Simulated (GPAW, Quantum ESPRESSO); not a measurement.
# Sn K-edge XANES of SnP (Fm-3m), part 3 of 4

Do two independent programs agree on the Sn K edge of SnP (Fm-3m)? The same cell and functional are run with XSpectra and with GPAW.

Quantum ESPRESSO 7.5 and GPAW 26.7.0; core-hole supercells, plane-wave PAW LDA.

So far. Step 7 (Spectrum with XCH, Sn atom 1 (Quantum ESPRESSO)): Main maxima below 30 eV (height): 5.4 eV (1.10).  Step 8 (Ground state of the crystal (GPAW)): The mesh shows no gap, so the system is treated as a metal and the core electron is put at the Fermi level (neutral cell).

**9. Spectrum without a core hole, Sn atom 1 (GPAW)**

Level of this step: X-ray absorption from dipole matrix elements to empty bands, plane-wave PAW LDA (GPAW).

Without a hole the spectrum is the empty density of states of the right symmetry on the absorber, weighted by matrix elements. It needs only the small cell and serves as the baseline. The data set with a hole of occupation 0 only carries the core orbital.

File xas.py:

```python
import numpy as np
from ase import Atoms
from ase.parallel import parprint, paropen
from gpaw import GPAW, PW, FermiDirac, Mixer, MixerDif, setup_paths
from gpaw.test import gen
setup_paths.insert(0, '.')
gen('Sn', name='nch1s', xcname='LDA', corehole=(1, 0, 0), write_xml=True)
from gpaw.mpi import world
world.barrier()

atoms = Atoms('SnP',
    cell=[[0, 2.77933635, 2.77933635],
     [2.77933635, 0, 2.77933635],
     [2.77933635, 2.77933635, 0]],
    scaled_positions=[[0.5, 0.5, 0.5],
     [0, 0, 0]],
    pbc=True)
atoms.calc = calc = GPAW(legacy_gpaw=True, mode=PW(500, force_complex_dtype=True), xc='LDA', setups={0: 'nch1s'},
    kpts={'size': (11, 11, 11), 'gamma': True}, occupations=FermiDirac(0.1),
    charge=0, mixer=Mixer(0.1, 5, 50), maxiter=150,
    convergence={'density': 0.0001, 'eigenstates': 1e-6}, txt='scf.txt')
energy = atoms.get_potential_energy() + calc.get_reference_energy()
ef = calc.get_fermi_level()
out = dict(energy=energy, fermi=ef, forces=atoms.get_forces().tolist())
parprint(f'all-electron energy {energy:.4f} eV, Fermi level {ef:.4f} eV')
ev = np.array([[calc.get_eigenvalues(k, s) for k in range(len(calc.get_ibz_k_points()))] for s in range(calc.get_number_of_spins())])
out['homo'], out['lumo'], out['counts'] = ev[ev < ef].max(), ev[ev > ef].min(), sorted(set((ev < ef).sum((0, 2)).tolist()))
out['filled'] = (ev[:, 0] < ef).sum(1).tolist()

from ase.units import Ha
from gpaw.xas import dipole_matrix_elements
nb = int(calc.get_number_of_electrons() / 2) + 29
top = nb
nscf = calc.fixed_density(kpts={'size': (10, 10, 10), 'gamma': True},
    convergence={'eigenstates': 1.0}, txt='nscf.txt')
nscf.diagonalize_full_hamiltonian(nbands=nb)
cell = atoms.cell.array
ops = [cell.T @ U.T @ np.linalg.inv(cell.T) for U in nscf.wfs.kd.symmetry.op_scc]
E = np.arange(-25, 34, 0.1)
fwhm = np.interp(E, [4, 25], [8.49, 8.49])
Y, X, zero, highest = 0, 0, 1e9, 1e9
for spin in range(nscf.get_number_of_spins()):
    wfs = nscf.wfs
    mine = wfs.bd.get_slice()  # this rank's bands
    A = dipole_matrix_elements(wfs.setups[0])
    eps = np.zeros((wfs.kd.nibzkpts, nb))
    d = np.zeros((3, A.shape[1], wfs.kd.nibzkpts, nb), complex)
    for kpt in wfs.kpt_u:
        if kpt.s == spin and 0 in kpt.P_ani:
            eps[kpt.k, mine] = kpt.eps_n * Ha
            d[:, :, kpt.k, mine] = (kpt.weight * wfs.nspins / 2) ** 0.5 * np.inner(A, kpt.P_ani[0])
    world.sum(eps)
    world.sum(d)
    T = np.einsum('amkn,bmkn->abkn', d, d.conj()).real
    T = sum(np.einsum('ai,ijkn,bj->abkn', R, T, R) for R in ops) / len(ops)
    empty = eps > ef
    zero, highest = min(zero, eps[empty].min()), min(highest, eps[:, top - 1].min())
    lines = [(eps, T, empty)] if spin == 0 else lines + [(eps, T, empty)]
for eps, T, empty in lines:
    f = np.einsum('aakn->akn', T).reshape(3, -1)
    x = eps.ravel() - zero
    w = np.interp(x, E, fwhm) / 2.35482
    g = np.exp(-0.5 * ((E[:, None] - x) / w) ** 2) / (w * (2 * np.pi) ** 0.5)
    Y = Y + (f * empty.ravel()) @ g.T
    X = X + (f * ~empty.ravel()) @ g.T
out.update(E=E.round(2).tolist(), xas=Y.tolist(), xes=X.tolist(), zero=zero, valid=highest - zero, nk=len(eps), nb=nb)
for i in range(0, len(E), 10):
    parprint(f'{E[i]:7.2f}', *(f'{v:10.3e}' for v in Y[:, i]))
import json
with paropen('out.json', 'w') as f:
    json.dump(out, f)
```

Launch:

```bash
> OMP_NUM_THREADS=1 mpirun -n 4 gpaw python xas.py
```

Numbers of over 12 decimals in the logs are rounded to 6 here.

The log of the run:

```text
Input parameters:
  convergence: {density: 0.0001,
                eigenstates: 1e-06}
  kpts: {gamma: True,
         size: (11, 11, 11)}
  maxiter: 150
  mixer: {backend: pulay,
          beta: 0.1,
          method: separate,
          nmaxold: 5,
          weight: 50}
  mode: {ecut: 500.0,
         force_complex_dtype: True,
         name: pw}
  occupations: {fixmagmom: False,
                name: fermi-dirac,
[...]
*d    :     0.047837
--------------------------------

Diagonalizing with gridspacing h=0.050

state   all-electron     PAW
-------------------------------
5s:      -0.396843    -0.397377
5p:      -0.142200    -0.142842
4d:      -0.952163    -0.953074
*f:                    0.066259
-------------------------------
all-electron energy -177149.0355 eV, Fermi level 7.2915 eV
[...]
32.00  1.287e-08  1.287e-08  1.287e-08
  33.00  1.174e-08  1.174e-08  1.174e-08
[key lines of the parts left out:]
Converged after 9 iterations.
Dipole moment: (-0.000000, -0.000000, -0.000000) |e|*Ang
Free energy:    -10.852296
Fermi level: 7.29150
```

The Sn K spectrum, Sn atom 1, no core hole (energy from the lowest empty level; intensity scaled to a mean of 1 over the first 20 eV):

```csv
E (eV),intensity
-2.0,0.35
-0.5,0.56
1.0,0.79
2.5,1.00
4.0,1.16
5.5,1.23
7.0,1.22
8.5,1.16
10.0,1.08
11.5,1.00
13.0,0.94
14.5,0.91
16.0,0.89
17.5,0.87
19.0,0.83
20.5,0.78
22.0,0.74
23.5,0.71
25.0,0.71
26.5,0.74
28.0,0.76
29.5,0.76
31.0,0.73
```

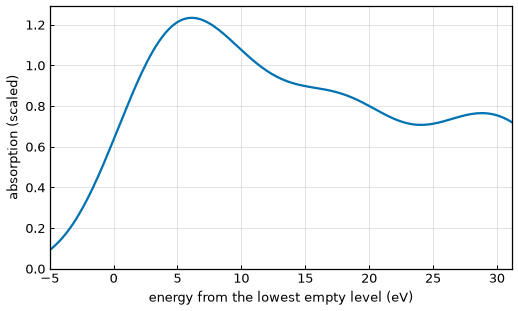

The Sn K edge, Sn atom 1, no core hole: main maxima at 6.2 eV.

Main maxima below 27 eV (height): 6.2 eV (1.23). 

The same matrix elements for filled bands give the Sn K emission of Sn atom 1 (ground-state approximation; energy from the lowest empty level, largest value 1):

```csv
E (eV),emission
-24.0,0.00
-22.5,0.00
-21.0,0.00
-19.5,0.00
-18.0,0.01
-16.5,0.03
-15.0,0.05
-13.5,0.09
-12.0,0.15
-10.5,0.24
-9.0,0.38
-7.5,0.56
-6.0,0.77
-4.5,0.94
-3.0,1.00
-1.5,0.93
0.0,0.75
1.5,0.52
3.0,0.31
```

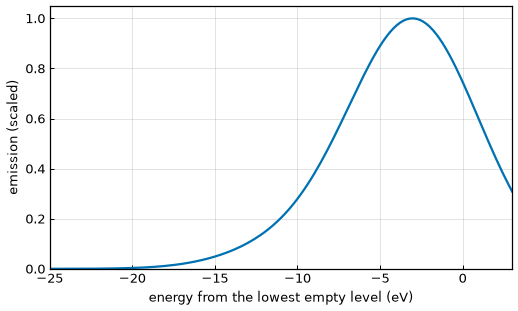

X-ray emission from the filled bands.

Emission maxima: -3.0 eV (1.00).

**10. Supercell without a hole, the energy reference (GPAW)**

Total energies of two programs can't be mixed, so the cell and mesh of GPAW's hole run get a reference energy of their own.

File scf.py:

```python
import numpy as np
from ase import Atoms
from ase.parallel import parprint, paropen
from gpaw import GPAW, PW, FermiDirac, Mixer, MixerDif, setup_paths
from gpaw.test import gen
setup_paths.insert(0, '.')
gen('Sn', name='nch1s', xcname='LDA', corehole=(1, 0, 0), write_xml=True)
from gpaw.mpi import world
world.barrier()

atoms = Atoms('Sn4P4',
    cell=[[0, 0, 5.55867269],
     [5.55867269, 0, 0],
     [0, 5.55867269, 0]],
    scaled_positions=[[0.5, 0.5, 0.5],
     [0.5, 0, 0],
     [0, 0, 0.5],
     [0, 0.5, 0],
     [0, 0, 0],
     [0, 0.5, 0.5],
     [0.5, 0.5, 0],
     [0.5, 0, 0.5]],
    pbc=True)
atoms.calc = calc = GPAW(legacy_gpaw=True, mode=PW(500, force_complex_dtype=True), xc='LDA', setups={0: 'nch1s'},
    kpts={'size': (5, 5, 5), 'gamma': True}, occupations=FermiDirac(0.1),
    charge=0, mixer=Mixer(0.1, 5, 50), maxiter=150,
    convergence={'density': 0.0001, 'eigenstates': 1e-6}, txt='scf.txt')
energy = atoms.get_potential_energy() + calc.get_reference_energy()
ef = calc.get_fermi_level()
out = dict(energy=energy, fermi=ef, forces=atoms.get_forces().tolist())
parprint(f'all-electron energy {energy:.4f} eV, Fermi level {ef:.4f} eV')
ev = np.array([[calc.get_eigenvalues(k, s) for k in range(len(calc.get_ibz_k_points()))] for s in range(calc.get_number_of_spins())])
out['homo'], out['lumo'], out['counts'] = ev[ev < ef].max(), ev[ev > ef].min(), sorted(set((ev < ef).sum((0, 2)).tolist()))
out['filled'] = (ev[:, 0] < ef).sum(1).tolist()
import json
with paropen('out.json', 'w') as f:
    json.dump(out, f)
```

Launch:

```bash
> OMP_NUM_THREADS=1 mpirun -n 4 gpaw python scf.py
```

The log of the run:

```text
Input parameters:
  convergence: {density: 0.0001,
                eigenstates: 1e-06}
  kpts: {gamma: True,
         size: (5, 5, 5)}
  maxiter: 150
  mixer: {backend: pulay,
          beta: 0.1,
          method: separate,
          nmaxold: 5,
          weight: 50}
  mode: {ecut: 500.0,
         force_complex_dtype: True,
         name: pw}
  occupations: {fixmagmom: False,
                name: fermi-dirac,
[...]
*s    :     0.603157
5p(2) :    -0.142200     1.024228
*p    :     0.857800
4d(10):    -0.952163     0.215312
*d    :     0.047837
--------------------------------

Diagonalizing with gridspacing h=0.050

state   all-electron     PAW
-------------------------------
5s:      -0.396843    -0.397377
5p:      -0.142200    -0.142842
4d:      -0.952163    -0.953074
*f:                    0.066259
-------------------------------
all-electron energy -708596.0090 eV, Fermi level 7.2884 eV
[key lines of the parts left out:]
Converged after 9 iterations.
Dipole moment: (-0.000000, -0.000000, -0.000000) |e|*Ang
Free energy:    -43.289406
Fermi level: 7.28843
```

Reference energy: -708596.009 eV with the cores included.

**11. Spectrum with XCH, Sn atom 1 (GPAW)**

The holes are 5.6 Å apart. The excited electron is kept in the cell, where it fills the lowest empty states and screens the hole. After the field has converged, empty bands are computed with the density fixed and the dipole matrix elements are summed.

Changes to xas.py since step 9:

```diff
@@ -6,3 +6,3 @@
 setup_paths.insert(0, '.')
-gen('Sn', name='nch1s', xcname='LDA', corehole=(1, 0, 0), write_xml=True)
+gen('Sn', name='fch1s', xcname='LDA', corehole=(1, 0, 1), write_xml=True)
 from gpaw.mpi import world
@@ -10,12 +10,18 @@
 
-atoms = Atoms('SnP',
-    cell=[[0, 2.77933635, 2.77933635],
-     [2.77933635, 0, 2.77933635],
-     [2.77933635, 2.77933635, 0]],
+atoms = Atoms('Sn4P4',
+    cell=[[0, 0, 5.55867269],
+     [5.55867269, 0, 0],
+     [0, 5.55867269, 0]],
     scaled_positions=[[0.5, 0.5, 0.5],
-     [0, 0, 0]],
+     [0.5, 0, 0],
+     [0, 0, 0.5],
+     [0, 0.5, 0],
+     [0, 0, 0],
+     [0, 0.5, 0.5],
+     [0.5, 0.5, 0],
+     [0.5, 0, 0.5]],
     pbc=True)
-atoms.calc = calc = GPAW(legacy_gpaw=True, mode=PW(500, force_complex_dtype=True), xc='LDA', setups={0: 'nch1s'},
-    kpts={'size': (11, 11, 11), 'gamma': True}, occupations=FermiDirac(0.1),
-    charge=0, mixer=Mixer(0.1, 5, 50), maxiter=150,
+atoms.calc = calc = GPAW(legacy_gpaw=True, mode=PW(500, force_complex_dtype=True), xc='LDA', setups={0: 'fch1s'},
+    kpts={'size': (5, 5, 5), 'gamma': True}, occupations=FermiDirac(0.1),
+    charge=-1, mixer=Mixer(0.1, 5, 50), maxiter=150,
     convergence={'density': 0.0001, 'eigenstates': 1e-6}, txt='scf.txt')
@@ -31,10 +37,9 @@
 from gpaw.xas import dipole_matrix_elements
-nb = int(calc.get_number_of_electrons() / 2) + 29
-top = nb
-nscf = calc.fixed_density(kpts={'size': (10, 10, 10), 'gamma': True},
-    convergence={'eigenstates': 1.0}, txt='nscf.txt')
-nscf.diagonalize_full_hamiltonian(nbands=nb)
+nb = int(calc.get_number_of_electrons() / 2) + 105
+top, nb = nb, nb + 8 + nb // 12
+nscf = calc.fixed_density(kpts={'size': (6, 6, 6), 'gamma': True}, nbands=nb,
+    convergence={'bands': top, 'eigenstates': 5e-3}, maxiter=60, txt='nscf.txt')
 cell = atoms.cell.array
 ops = [cell.T @ U.T @ np.linalg.inv(cell.T) for U in nscf.wfs.kd.symmetry.op_scc]
-E = np.arange(-25, 34, 0.1)
+E = np.arange(-6, 34, 0.1)
 fwhm = np.interp(E, [4, 25], [8.49, 8.49])
```

Launch:

```bash
> OMP_NUM_THREADS=1 mpirun -n 4 gpaw python xas.py
```

The log of the run:

```text
Input parameters:
  charge: -1
  convergence: {density: 0.0001,
                eigenstates: 1e-06}
  kpts: {gamma: True,
         size: (5, 5, 5)}
  maxiter: 150
  mixer: {backend: pulay,
          beta: 0.1,
          method: separate,
          nmaxold: 5,
          weight: 50}
  mode: {ecut: 500.0,
         force_complex_dtype: True,
         name: pw}
  occupations: {fixmagmom: False,
                name: fermi-dirac,
                width: 0.1}
  setups: {0: fch1s}

Initialize ...

[... PAW data sets ...]

Reference energy: -679288.252752  # eV

Spin-paired calculation

[... convergence settings ...]
Symmetries present (total): 48
  [... symmetry matrices ...]

125 k-points: 5 x 5 x 5 Monkhorst-Pack grid
10 k-points in the irreducible part of the Brillouin zone
       k-points in crystal coordinates                weights
   0:     0.00000000    0.00000000    0.00000000          1/125
   1:     0.20000000    0.00000000    0.00000000          6/125
   2:     0.20000000    0.20000000    0.00000000         12/125
   3:     0.20000000    0.20000000    0.20000000          8/125
   4:     0.40000000    0.00000000    0.00000000          6/125
   5:     0.40000000    0.20000000    0.00000000         24/125
   6:     0.40000000    0.20000000    0.20000000         24/125
   7:     0.40000000    0.40000000    0.00000000         12/125
   8:     0.40000000    0.40000000    0.20000000         24/125
   9:     0.40000000    0.40000000    0.40000000          8/125

Wave functions: Plane wave expansion
  Cutoff energy: 500.000 eV
  Number of coefficients (min, max): 4348, 4385
  Pulay-stress correction: 0.000000 eV/Ang^3 (de/decut=0.000000)
  Using FFTW library
  Wavefunction extrapolation:
    Improved wavefunction reuse through dual PAW basis

Occupation numbers: Fermi-Dirac:
  width: 0.1000  # eV

Eigensolver
   Davidson(niter=2)

Densities:
  Coarse grid: 30*30*30 grid
  Fine grid: 60*60*60 grid
  Total Charge: 0.000000

Density mixing:
  Method: separate
  Backend: pulay
  Linear mixing parameter: 0.1
  old densities: 5
  Width of damping distribution: 1.1
  Damping of long wavelength oscillations: 50

[... Hamiltonian set-up ...]
Number of atoms: 8
Number of atomic orbitals: 52
Number of bands in calculation: 51
Number of valence electrons: 77
Bands to converge: occupied

... initialized

Initializing position-dependent things.

Density initialized from atomic densities
Creating initial wave functions:
  51 bands from LCAO basis set

         P      Sn
       Sn     P

         Sn     P
       P      Sn

Atomic positions and initial magnetic moments

Positions:
   0 Sn     2.779336    2.779336    2.779336    ( 0.0000,  0.0000,  0.0000)
   1 Sn     0.000000    0.000000    2.779336    ( 0.0000,  0.0000,  0.0000)
   2 Sn     0.000000    2.779336    0.000000    ( 0.0000,  0.0000,  0.0000)
   3 Sn     2.779336    0.000000    0.000000    ( 0.0000,  0.0000,  0.0000)
   4 P      0.000000    0.000000    0.000000    ( 0.0000,  0.0000,  0.0000)
   5 P      2.779336    2.779336    0.000000    ( 0.0000,  0.0000,  0.0000)
   6 P      2.779336    0.000000    2.779336    ( 0.0000,  0.0000,  0.0000)
   7 P      0.000000    2.779336    2.779336    ( 0.0000,  0.0000,  0.0000)

Unit cell:
           periodic     x           y           z      points  spacing
  1. axis:    yes    0.000000    0.000000    5.558673    30     0.1853
  2. axis:    yes    5.558673    0.000000    0.000000    30     0.1853
  3. axis:    yes    0.000000    5.558673    0.000000    30     0.1853

  Lengths:   5.558673   5.558673   5.558673
  Angles:   90.000000  90.000000  90.000000

Effective grid spacing dv^(1/3) = 0.1853

iter:   1   -53.549769
iter:   2   -52.681979   -1.25  -1.22
iter:   3   -52.012663   -1.95  -1.34
iter:   4   -51.892772   -2.27  -1.52
iter:   5   -51.880469   -3.19  -1.82
iter:   6   -51.858933c  -3.35  -2.01
iter:   7   -51.858477c  -4.78  -2.90
iter:   8   -51.858358c  -5.58  -3.05
iter:   9   -51.858038c  -5.18  -3.08
iter:  10   -51.857899c  -5.38  -3.12
iter:  11   -51.857762c  -5.87  -3.51
iter:  12   -51.857771c  -6.95c -3.88
iter:  13   -51.857788c  -6.56c -3.98
iter:  14   -51.857782c  -7.76c -3.90
iter:  15   -51.857786c  -7.69c -3.92
iter:  16   -51.857781c  -7.50c -3.93
iter:  17   -51.857772c  -7.88c -4.02c

Converged after 17 iterations.

Dipole moment: (-0.000000, -0.000000, -0.000000) |e|*Ang

Energy contributions relative to reference atoms: (reference = -679288.252752)

Kinetic:        +47.737663
Potential:      -46.564241
External:        +0.000000
XC:             -52.924063
Entropy (-ST):   -0.145981
Local:           -0.034141
SIC:             +0.000000
--------------------------
Free energy:    -51.930762
Extrapolated:   -51.857772

Showing only first 2 kpts
 Kpt  Band  Eigenvalues  Occupancy
  0    36      5.21783    2.00000
  0    37      6.00206    2.00000
  0    38      6.00206    2.00000
  0    39      6.00206    2.00000

  1    36      5.21986    2.00000
  1    37      5.71188    2.00000
  1    38      5.71188    2.00000
[...]
Fermi level: 7.46379

No gap
No difference between direct/indirect transitions

Forces in eV/Ang:
  0 Sn    0.00000    0.00000   -0.00000
  1 Sn    0.00000    0.00000   -0.00000
  2 Sn    0.00000    0.00000    0.00000
  3 Sn   -0.00000    0.00000    0.00000
  4 P     0.00000    0.00000   -0.00000
  5 P     0.00000    0.00000    0.00000
  6 P     0.00000    0.00000    0.00000
  7 P    -0.00000    0.00000    0.00000
Scalar-relativistic atomic LDA calculation for Sn (Tin, Z=50)
Core hole in 1s state (1s occupation: 1.0)
750 radial gridpoints.
|------------------------------------------------|
|------------------------------------------------|
[... the atom generator's iteration count ...]

Energy contributions:
-------------------------
Kinetic:    +5276.056261
XC:          -143.890541
Potential: -10225.661103
-------------------------
Total:      -5093.495383

state      eigenvalue         ekin         rmax
-----------------------------------------------
1s^1.0 : -1088.196241  1367.904766        0.019
2s^2.0 :  -167.334963   290.036643        0.105
2p^6.0 :  -152.111082   277.465433        0.083
3s^2.0 :   -33.069662    83.401320        0.303
3p^6.0 :   -27.833859    78.099019        0.294
3d^10.0:   -19.332510    71.560928        0.244
4s^2.0 :    -5.688765    22.953194        0.727
4p^6.0 :    -4.044466    19.741147        0.763
4d^10.0:    -1.556882    13.630167        0.846
5s^2.0 :    -0.761474     3.525616        1.879
5p^2.0 :    -0.450294     2.286700        2.241
-----------------------------------------------
(units: Bohr and Hartree)

Generating PAW setup
Kinetic energy of the core from tauc = 5260.686108730145
Cutoffs:
rc(s)=2.270
rc(p)=2.400
rc(d)=2.240
rc(vbar)=2.250
rc(comp)=2.260
rc(nct)=2.400

Kinetic energy of the core states: 5128.129960
Charge: 1.0
Core electrons: 35.0
Valence electrons: 14.0
Pseudo-core charge: 0.221958
Shape function alpha=1.958
Pseudo-electron charge 6.372038
state    eigenvalue         norm
--------------------------------
5s(2) :    -0.761474     1.228420
*s    :     0.238526
5p(2) :    -0.450294     1.048618
*p    :     0.549706
4d(10):    -1.556882     0.159600
*d    :    -0.556882
--------------------------------

Diagonalizing with gridspacing h=0.050

state   all-electron     PAW
-------------------------------
5s:      -0.761474    -0.762236
5p:      -0.450294    -0.451667
4d:      -1.556882    -1.557625
*f:                   -0.025424
-------------------------------
all-electron energy -679340.1105 eV, Fermi level 7.4638 eV
[...]
31.00  1.411e-08  1.411e-08  1.411e-08
  32.00  1.358e-08  1.358e-08  1.358e-08
  33.00  1.284e-08  1.284e-08  1.284e-08
```

[end of part 3 of 4]

[Banner, clock and machine lines of the logs are left out without a mark of their own.]

[Logs are printed without paths, hosts, clocks, repeated set-up lines and the standing remarks that a program may print on its own settings, such as how far it seeks lower states.]

[Hosts, paths, dates, database ids (printed as entryN), source tags and the programs' standing remarks are cut or masked in the printed files.]

[Lists of maxima count a maximum above −3 eV only where it reaches 4 % of the highest in the window and stands out from its surroundings by 2 % of it (1.5 % where it reaches 55 %); shoulders and weaker maxima are passed over, and of the rest the first, up to two pre-edge ones and the few strongest are named.]
